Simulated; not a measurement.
# How the atoms sit in Rb₂Pb₂O₃

Rb₂Pb₂O₃, cubic, space group I2₁3 (No. 199), with a = 8.716 Å. The picture shows the structure after relaxing cell and atoms with PBEsol.

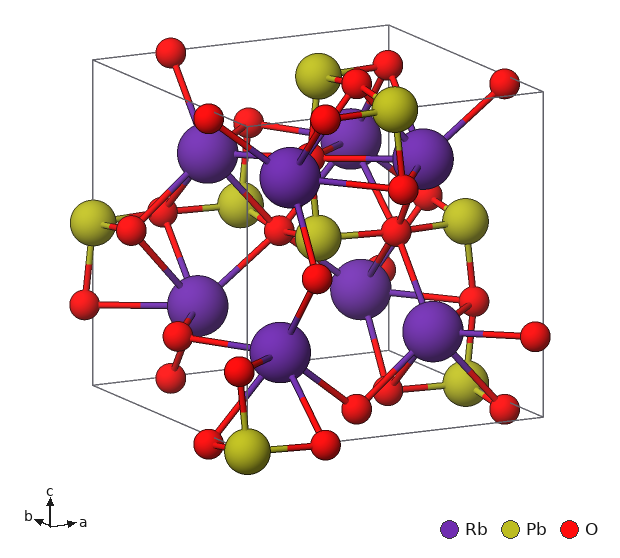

Thin lines mark the conventional cell. Atoms beyond the cell are drawn where they complete the neighbours of those inside.

## Questions

1. How many O atoms surround each Rb, and how far away?
2. How many O atoms surround each Pb, and how far away?
3. And seen from O: to which atoms is it bound?

## Answers

1. Six O, 2.94–3.05 Å away.
2. Three O, 2.18 Å away.
3. To two Pb and four Rb.

The run says nothing on whether this crystal structure is the stable one.

Cost of the run (cell relaxation, PBEsol, Rb2Pb2O3, 14 atoms, k-mesh 5×5×5, cutoff 420 eV): 1.7 min of wall time on 1 thread of Arm Neoverse V2, shared host.
